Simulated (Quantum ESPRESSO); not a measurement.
**CdS (Hawleyite): what a setting does to the phonons**

Which settings are enough for the phonons of CdS (Hawleyite)?

Program: Quantum ESPRESSO 7.5. Level of theory: DFT LDA, scalar-relativistic, plane waves, GBRV ultrasoft pseudopotentials. Results are calculated unless marked as measured.

## 1. The structure

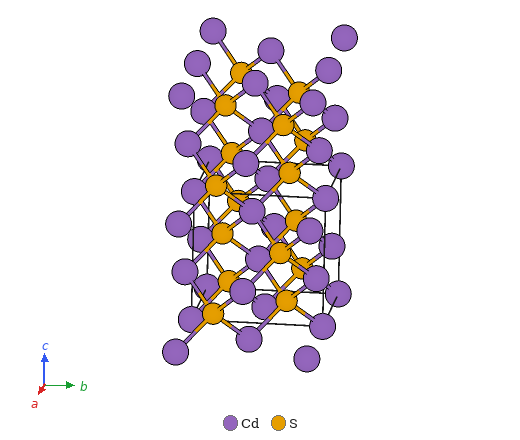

The starting structure, seen slightly off an axis (cadmium purple, sulfur orange). 2×1×2 cells are drawn. This picture shows the conventional cell, with its axes. Bonds to atoms that aren't drawn are left out. Some periodic images of atoms are drawn too.

## 2. A probe with smearing

Before anything dear is run, a loose run with smearing shows whether this is a metal and how far the cell is from rest.

Input file probe.in:

```
&control
   calculation = 'scf'
   prefix = 'x'
   outdir = './tmp'
   pseudo_dir = './pseudo'
   tprnfor = .true.
   tstress = .true.
   verbosity = 'high'
/
&system
   ibrav = 0
   nat = 2
   ntyp = 2
   ecutwfc = 40.0
   ecutrho = 240.0
   occupations = 'smearing'
   smearing = 'gaussian'
   degauss = 0.01
/
&electrons
   conv_thr = 1.0d-07
   mixing_beta = 0.7
   electron_maxstep = 100
/
ATOMIC_SPECIES
 Cd    112.4140  Cd.upf
 S      32.0600  S.upf
CELL_PARAMETERS angstrom
    -2.916500000    0.000000000    2.916500000
     0.000000000    2.916500000    2.916500000
    -2.916500000    2.916500000    0.000000000
ATOMIC_POSITIONS crystal
 Cd     0.000000000   0.000000000   0.000000000
 S      0.250000000   0.250000000   0.250000000
K_POINTS automatic
 6 6 6 0 0 0
```

Started as:

```sh
> OMP_NUM_THREADS=1 mpirun -n 4 pw.x -nk 4 -in probe.in > probe.out
```

Log:

```text
[banners, grids, parts of the stress and lines that vanish by symmetry left out]
Program PWSCF v.7.5
     Message from routine setup:
     using ibrav=0 with symmetry is DISCOURAGED, use correct ibrav instead
[...]
kinetic-energy cutoff     =      40.0000  Ry
     charge density cutoff     =     240.0000  Ry
     scf convergence threshold =      1.0E-07
[...]
Exchange-correlation=  SLA  PZ   NOGX NOGC
                           (   1   1   0   0   0   0   0)
[...]
24 Sym. Ops. (no inversion) found
[...]
(     0          1          0      )
                  (     0          0          1      )
[...]
(  0.0000000  1.0000000  0.0000000 )
                  ( -0.0000000 -0.0000000  1.0000000 )
[...]
(     1          0         -1      )
                  (     0          0         -1      )
[...]
(  0.0000000  1.0000000  0.0000000 )
[...]
(    -1          0          1      )
                  (    -1          0          0      )
[...]
( -0.0000000 -0.0000000  1.0000000 )
                  (  0.0000000 -1.0000000 -0.0000000 )
[...]
number of k points=    16  Gaussian smearing, width (Ry)=  0.0100
[...]
End of self-consistent calculation
[...]
the Fermi energy is     5.7776 ev
!    total energy              =    -138.69665727 Ry
[...]
convergence has been achieved in   7 iterations
[...]
atom    1 type  1   force =    -0.00000000   -0.00000000    0.00000000
     atom    2 type  2   force =    -0.00000000    0.00000000   -0.00000000
[...]
Total force =     0.000000     Total SCF correction =     0.000000
[...]
total   stress  (Ry/bohr**3)                   (kbar)     P=      -23.72
[...]
XML data file, charge density, pseudopotentials, collected wavefunctions

   JOB DONE.
```

Elapsed: 3.8 s, on 4 MPI ranks of Intel Xeon Platinum 8259CL at 2.50GHz (Skylake/Cascade Lake), shared host.

Numbers from this step:

* volume per atom: 24.81 Å³
* pressure: -2.372 GPa
* gap on the k-mesh: 0.8287 eV

A gap of 0.83 eV opens on this mesh, so the crystal is taken as an insulator; the start stands at -2.4 GPa.

## 3. Relaxing the cell and atoms

The relaxation runs at a cutoff a fifth above that of the response, since stress converges more slowly with the basis than frequencies do. Forces and stress are brought to rest with tight thresholds.

Input file relax.in:

```
&control
   calculation = 'vc-relax'
   prefix = 'x'
   outdir = './tmp'
   pseudo_dir = './pseudo'
   tprnfor = .true.
   tstress = .true.
   forc_conv_thr = 2.0d-05
   etot_conv_thr = 1.0d-07
   nstep = 40
/
&system
   ibrav = 0
   nat = 2
   ntyp = 2
   ecutwfc = 48
   ecutrho = 288.0
   occupations = 'fixed'
   nbnd = 11
/
&electrons
   conv_thr = 1.0d-11
   mixing_beta = 0.7
   electron_maxstep = 100
/
&ions
/
&cell
   press_conv_thr = 0.2
/
ATOMIC_SPECIES
 Cd    112.4140  Cd.upf
 S      32.0600  S.upf
CELL_PARAMETERS angstrom
    -2.916500000    0.000000000    2.916500000
     0.000000000    2.916500000    2.916500000
    -2.916500000    2.916500000    0.000000000
ATOMIC_POSITIONS crystal
 Cd     0.000000000   0.000000000   0.000000000
 S      0.250000000   0.250000000   0.250000000
K_POINTS automatic
 8 8 8 0 0 0
```

Started as:

```sh
> OMP_NUM_THREADS=1 mpirun -n 4 pw.x -nk 4 -in relax.in > relax.out
```

Log:

```text
[banners, grids, parts of the stress and lines that vanish by symmetry left out]
[banner, memory and clock lines left out]
Program PWSCF v.7.5

[...]
kinetic-energy cutoff     =      48.0000  Ry
     charge density cutoff     =     288.0000  Ry
     scf convergence threshold =      1.0E-11
[...]
energy convergence thresh.=      1.0E-07
     force convergence thresh. =      2.0E-05
     press convergence thresh. =      2.0E-01
     Exchange-correlation=  SLA  PZ   NOGX NOGC
                           (   1   1   0   0   0   0   0)
[...]
24 Sym. Ops. (no inversion) found
[...]
number of k points=    29
[...]
End of self-consistent calculation
[...]
highest occupied, lowest unoccupied level (ev):     5.3484    6.1792
!    total energy              =    -138.69735052 Ry
[...]
convergence has been achieved in  11 iterations
[...]
atom    1 type  1   force =     0.00000000   -0.00000000    0.00000000
     atom    2 type  2   force =    -0.00000000   -0.00000000   -0.00000000
     Total force =     0.000000     Total SCF correction =     0.000000
[...]
total   stress  (Ry/bohr**3)                   (kbar)     P=      -23.23
[...]
number of bfgs steps    =   0
[...]
CELL_PARAMETERS (angstrom)
[...]
ATOMIC_POSITIONS (crystal)
Cd              -0.0000000000        0.0000000000       -0.0000000000
S                0.2500000000        0.2500000000        0.2500000000
[...]
New effective cutoffs (rho, wfc):  289.51   48.37
[...]
End of self-consistent calculation
[...]
highest occupied, lowest unoccupied level (ev):     5.5034    6.3587
!    total energy              =    -138.69788513 Ry
[...]
convergence has been achieved in   7 iterations
[...]
atom    1 type  1   force =    -0.00000000   -0.00000000    0.00000000
     atom    2 type  2   force =     0.00000000    0.00000000   -0.00000000
     Total force =     0.000000     Total SCF correction =     0.000000
[...]
total   stress  (Ry/bohr**3)                   (kbar)     P=      -16.52
[...]
number of bfgs steps    =   1
[...]
CELL_PARAMETERS (angstrom)
[...]
ATOMIC_POSITIONS (crystal)
Cd               0.0000000000        0.0000000000       -0.0000000000
S                0.2500000000        0.2500000000        0.2500000000
[...]
New effective cutoffs (rho, wfc):  292.98   48.95
[...]
End of self-consistent calculation
[...]
highest occupied, lowest unoccupied level (ev):     5.7416    6.6332
!    total energy              =    -138.69832413 Ry
[...]
convergence has been achieved in  10 iterations
[...]
atom    1 type  1   force =     0.00000000    0.00000000    0.00000000
     atom    2 type  2   force =     0.00000000    0.00000000    0.00000000
     Total force =     0.000000     Total SCF correction =     0.000000
[...]
total   stress  (Ry/bohr**3)                   (kbar)     P=       -5.65
[...]
number of bfgs steps    =   2
[...]
CELL_PARAMETERS (angstrom)
[...]
ATOMIC_POSITIONS (crystal)
[...]
New effective cutoffs (rho, wfc):  294.78   49.25
[...]
End of self-consistent calculation
[...]
highest occupied, lowest unoccupied level (ev):     5.8659    6.7758
!    total energy              =    -138.69837874 Ry
[...]
convergence has been achieved in  10 iterations
[...]
atom    1 type  1   force =    -0.00000000   -0.00000000    0.00000000
     atom    2 type  2   force =     0.00000000    0.00000000   -0.00000000
     Total force =     0.000000     Total SCF correction =     0.000000
[...]
total   stress  (Ry/bohr**3)                   (kbar)     P=        0.29
[...]
number of bfgs steps    =   3
[...]
CELL_PARAMETERS (angstrom)
[...]
ATOMIC_POSITIONS (crystal)
[...]
New effective cutoffs (rho, wfc):  294.69   49.23
[...]
End of self-consistent calculation
[...]
highest occupied, lowest unoccupied level (ev):     5.8599    6.7689
!    total energy              =    -138.69837888 Ry
[...]
convergence has been achieved in   6 iterations
[...]
atom    1 type  1   force =     0.00000000    0.00000000    0.00000000
     atom    2 type  2   force =     0.00000000    0.00000000   -0.00000000
     Total force =     0.000000     Total SCF correction =     0.000000
[...]
total   stress  (Ry/bohr**3)                   (kbar)     P=       -0.01
[...]
number of bfgs steps    =   4
[...]
small trust_radius: resetting bfgs history
[...]
CELL_PARAMETERS (angstrom)
[...]
ATOMIC_POSITIONS (crystal)
[...]
New effective cutoffs (rho, wfc):  294.70   49.23
[...]
End of self-consistent calculation
[...]
highest occupied, lowest unoccupied level (ev):     5.8599    6.7690
!    total energy              =    -138.69837888 Ry
[...]
convergence has been achieved in   2 iterations
[...]
atom    1 type  1   force =    -0.00000000    0.00000000   -0.00000000
     atom    2 type  2   force =     0.00000000    0.00000000    0.00000000
     Total force =     0.000000     Total SCF correction =     0.000000
[...]
total   stress  (Ry/bohr**3)                   (kbar)     P=       -0.00
[...]
bfgs converged in   6 scf cycles and   5 bfgs steps
[...]
End of BFGS Geometry Optimization
     Final enthalpy           =    -138.6983788794 Ry
     File ./tmp/x.bfgs deleted, as requested
[...]
CELL_PARAMETERS (angstrom)
[...]
ATOMIC_POSITIONS (crystal)
Cd               0.0000000000        0.0000000000       -0.0000000000
S                0.2500000000        0.2500000000        0.2500000000
[...]
Final scf calculation at the relaxed structure.
[...]
kinetic-energy cutoff     =      48.0000  Ry
     charge density cutoff     =     288.0000  Ry
     scf convergence threshold =      1.0E-13
[...]
press convergence thresh. =      2.0E-01
     Exchange-correlation=  SLA  PZ   NOGX NOGC
                           (   1   1   0   0   0   0   0)
[...]
24 Sym. Ops. (no inversion) found
[...]
number of k points=    29
[...]
c_bands:  1 eigenvalues not converged
     c_bands:  1 eigenvalues not converged
     c_bands:  1 eigenvalues not converged
[...]
c_bands:  3 eigenvalues not converged
[...]
End of self-consistent calculation
[...]
highest occupied, lowest unoccupied level (ev):     5.8600    6.7689
!    total energy              =    -138.69815092 Ry
[...]
convergence has been achieved in  15 iterations
[...]
atom    1 type  1   force =     0.00000000    0.00000000    0.00000000
     atom    2 type  2   force =     0.00000000    0.00000000    0.00000000
     Total force =     0.000000     Total SCF correction =     0.000000
[...]
total   stress  (Ry/bohr**3)                   (kbar)     P=        1.16
[...]
XML data file, charge density, pseudopotentials, collected wavefunctions
```

The job ended after 36 s (4 MPI ranks).

The steps of the relaxation:

```csv
step,energy less that of the first step (eV),largest force (eV/Å),pressure (GPa),volume (Å³)
1,0.0000,0.0000,-2.32,49.62
2,-0.0073,0.0000,-1.65,49.03
3,-0.0132,0.0000,-0.57,48.16
4,-0.0140,0.0000,0.03,47.72
5,-0.0140,0.0000,0.00,47.74
6,-0.0140,0.0000,0.00,47.74
7,-0.0109,0.0000,0.12,47.74
```

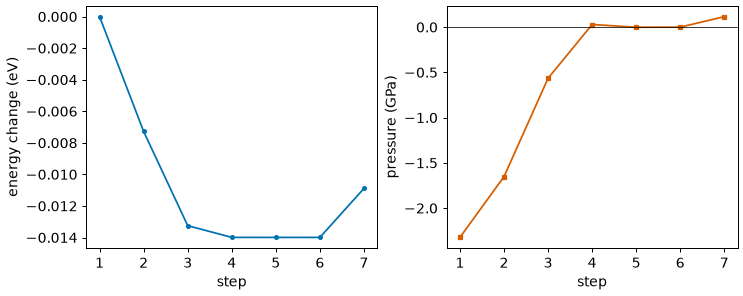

Energy and pressure along the relaxation.

```csv
"conventional cell, symmetrised",before,after,change
a (Å),5.833,5.759,-1.3 %
b (Å),5.833,5.759,-1.3 %
c (Å),5.833,5.759,-1.3 %
volume (Å³/atom),24.81,23.87,-3.8 %
```

The relaxed structure:

```xyz
2
Lattice="-2.8793 0.0000 2.8793 0.0000 2.8793 2.8793 -2.8793 2.8793 0.0000" Properties=species:S:1:pos:R:3 pbc="T T T"
Cd    0.0000    0.0000    0.0000
S    -1.4397    1.4397    1.4397
```

The last row of the table of steps is pw.x's closing run on a basis chosen anew for the final cell, so its energy can jump.

Read from the output:

- volume per atom: 23.87 Å³
- pressure: 0.1160 GPa
- gap on the k-mesh: 0.9089 eV

The volume changes by -3.8 % from the cell with which this run began.

## 4. Relaxation

A variable-cell run keeps the plane waves of its start, so its end shows a stress on a fresh basis; a second run from that cell removes it.

Changes to relax.in since step 3:

```diff
@@ -34,5 +34,5 @@
 CELL_PARAMETERS angstrom
-    -2.916500000    0.000000000    2.916500000
-     0.000000000    2.916500000    2.916500000
-    -2.916500000    2.916500000    0.000000000
+    -2.879324884    0.000000000    2.879324884
+     0.000000000    2.879324884    2.879324884
+    -2.879324884    2.879324884    0.000000000
 ATOMIC_POSITIONS crystal
```

Log:

```text
[banners, grids, parts of the stress and lines that vanish by symmetry left out]
[banner, memory and clock lines left out]
Program PWSCF v.7.5

[...]
kinetic-energy cutoff     =      48.0000  Ry
     charge density cutoff     =     288.0000  Ry
     scf convergence threshold =      1.0E-11
[...]
energy convergence thresh.=      1.0E-07
     force convergence thresh. =      2.0E-05
     press convergence thresh. =      2.0E-01
     Exchange-correlation=  SLA  PZ   NOGX NOGC
                           (   1   1   0   0   0   0   0)
[...]
24 Sym. Ops. (no inversion) found
[...]
number of k points=    29
[...]
c_bands:  1 eigenvalues not converged
[...]
End of self-consistent calculation
[...]
highest occupied, lowest unoccupied level (ev):     5.8600    6.7689
!    total energy              =    -138.69815092 Ry
[...]
press convergence thresh. =      2.0E-01
     Exchange-correlation=  SLA  PZ   NOGX NOGC
                           (   1   1   0   0   0   0   0)
[...]
24 Sym. Ops. (no inversion) found
[...]
number of k points=    29
[...]
c_bands:  1 eigenvalues not converged
     c_bands:  1 eigenvalues not converged
[...]
c_bands:  2 eigenvalues not converged
[...]
End of self-consistent calculation
[...]
highest occupied, lowest unoccupied level (ev):     5.8363    6.7419
!    total energy              =    -138.69816048 Ry
[...]
convergence has been achieved in  16 iterations
[...]
atom    1 type  1   force =     0.00000000    0.00000000    0.00000000
     atom    2 type  2   force =     0.00000000   -0.00000000    0.00000000
     Total force =     0.000000     Total SCF correction =     0.000000
[...]
total   stress  (Ry/bohr**3)                   (kbar)     P=       -0.03
[...]
XML data file, charge density, pseudopotentials, collected wavefunctions
```

Wall time 29 s (4 MPI ranks).

Little changed from the start: no atom moved by 0.005 Å and no cell edge by 0.1 %.

Numbers from this step:

```
volume per atom   : 23.91 Å³
pressure          : -0.003000 GPa
gap on the k-mesh : 0.9056 eV
```

## 5. Ground state

Perturbation theory inherits every error of the wavefunctions, so the threshold is set near the limit of the arithmetic. With a gap, occupations are fixed, which also allows the response to an electric field.

Input file scf.in:

```
&control
   calculation = 'scf'
   prefix = 'x'
   outdir = './tmp'
   pseudo_dir = './pseudo'
   tprnfor = .true.
   tstress = .true.
/
&system
   ibrav = 0
   nat = 2
   ntyp = 2
   ecutwfc = 40.0
   ecutrho = 240.0
   occupations = 'fixed'
   nbnd = 11
/
&electrons
   conv_thr = 1.0d-12
   mixing_beta = 0.7
   electron_maxstep = 100
/
ATOMIC_SPECIES
 Cd    112.4140  Cd.upf
 S      32.0600  S.upf
CELL_PARAMETERS angstrom
    -2.880990088    0.000000000    2.880990088
     0.000000000    2.880990088    2.880990088
    -2.880990088    2.880990088    0.000000000
ATOMIC_POSITIONS crystal
 Cd     0.000000000   0.000000000   0.000000000
 S      0.250000000   0.250000000   0.250000000
K_POINTS automatic
 8 8 8 0 0 0
```

Started as:

```sh
> OMP_NUM_THREADS=1 mpirun -n 4 pw.x -nk 4 -in scf.in > scf.out
```

Log:

```text
[banners, grids, parts of the stress and lines that vanish by symmetry left out]
[banner, memory and clock lines left out]
Program PWSCF v.7.5

[...]
kinetic-energy cutoff     =      40.0000  Ry
     charge density cutoff     =     240.0000  Ry
     scf convergence threshold =      1.0E-12
[...]
Exchange-correlation=  SLA  PZ   NOGX NOGC
                           (   1   1   0   0   0   0   0)
[...]
24 Sym. Ops. (no inversion) found
[...]
number of k points=    29
[...]
c_bands:  1 eigenvalues not converged
[...]
End of self-consistent calculation
[...]
highest occupied, lowest unoccupied level (ev):     5.8365    6.7419
!    total energy              =    -138.69767418 Ry
[...]
convergence has been achieved in  13 iterations
[...]
atom    1 type  1   force =     0.00000000   -0.00000000    0.00000000
     atom    2 type  2   force =     0.00000000   -0.00000000    0.00000000
     Total force =     0.000000     Total SCF correction =     0.000000
[...]
total   stress  (Ry/bohr**3)                   (kbar)     P=       -0.21
[...]
XML data file, charge density, pseudopotentials, collected wavefunctions
```

Wall time 6.1 s (4 MPI ranks).

This step gave:

* pressure: -0.021 GPa
* gap on the k-mesh: 0.9054 eV

The cell stands at -0.021 GPa, close enough for phonons.

(Continued in part 2 of 3.)

[Host names and launcher messages were left out of these logs when they were recorded.]

[Logs are printed without paths, hosts, clocks, repeated set-up lines and the standing remarks that a program may print on its own settings, such as how far it seeks lower states.]

[Hosts, paths, dates, database ids (printed as entryN), source tags and the programs' standing remarks are cut or masked in the printed files.]
